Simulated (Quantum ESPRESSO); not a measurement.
# 1T-SnS₂ bilayer: projected density of states

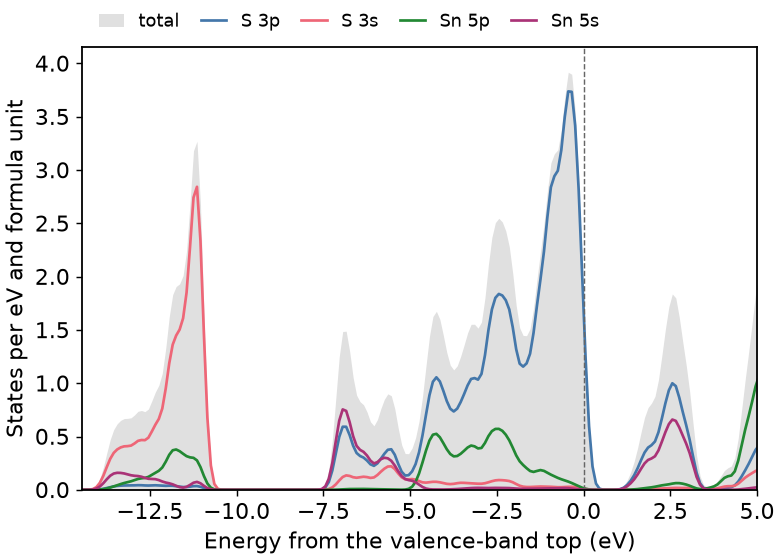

1T-SnS₂ bilayer; a = 3.624 Å in the plane. Computed with PBEsol in Quantum ESPRESSO (a plane-wave cutoff of 544 eV and 12 × 12 × 1 k-points). The curves are smoothed (Gaussian, σ = 0.14 eV). Zero is the top of the valence band.

At the top of the valence band, within 1 eV of its edge, the states are almost purely S 3p (95 %). A gap of 1.4 eV follows; the lowest empty states (up to 1.5 eV above the edge) are a mix of S 3p (53 %) and Sn 5s (36 %). The filled states in the plot form two groups, 3.6 eV from each other: 12 electrons per formula unit between −7.2 and 0.0 eV (S 3p leads) and 4 electrons per formula unit between −13.8 and −10.8 eV (S 3s leads).

PBEsol as a rule gives too small a gap. Spin–orbit coupling is left out; with Sn it would split and shift some states.

Wall times in the study that this comes from, which may hold more runs than are used here (PBEsol, SnS2, 6 atoms, k-mesh 12×12×1, cutoff 544.2 eV), all on 8 MPI ranks of Arm Neoverse V2, shared host:

| program | run | wall time |
| --- | --- | --- |
| Quantum ESPRESSO's pw.x | SCF | 35 s |
| Quantum ESPRESSO's projwfc.x | projections | 1.1 s |

Each time is that of one step. Some steps read the files of earlier runs, which need not all be listed here.

[This study's Quantum ESPRESSO runs used version 7.5.]
